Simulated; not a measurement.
# Neighbours in Au, shell by shell

Au in the cubic space group Im3̄m, with a = 3.239 Å. This is the relaxed structure, by PBEsol.

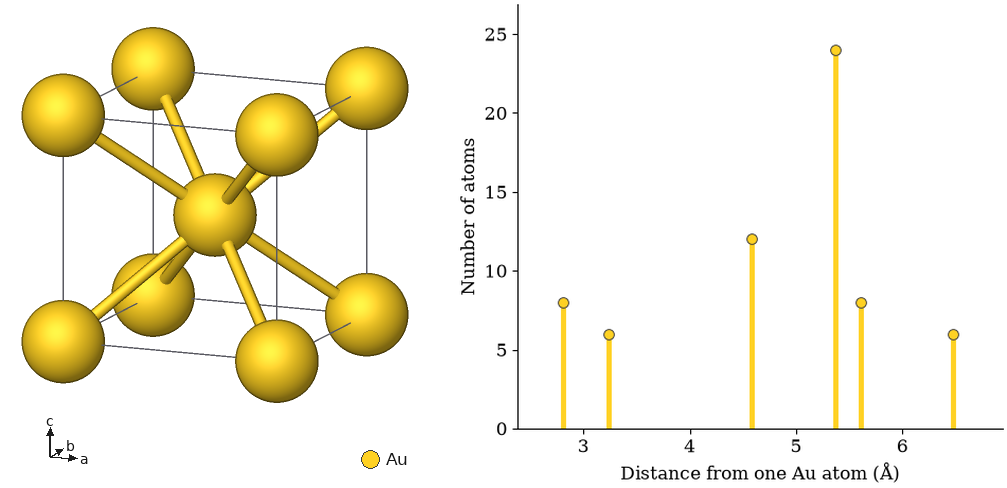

Counting outward from one Au, the atoms come in shells: 8 Au at 2.80 Å, 6 Au at 3.24 Å, 12 Au at 4.58 Å and 24 Au at 5.37 Å. Eight nearest neighbours with six more only 15 % farther out mark a body-centred cubic lattice. These are the distances at which a pair distribution function of the crystal peaks.

| distance (Å) | element | atoms |
| --- | --- | --- |
| 2.805 | Au | 8 |
| 3.239 | Au | 6 |
| 4.581 | Au | 12 |
| 5.371 | Au | 24 |
| 5.610 | Au | 8 |
| 6.478 | Au | 6 |

This is not the usual form of Au, which has the space group Fm3̄m.
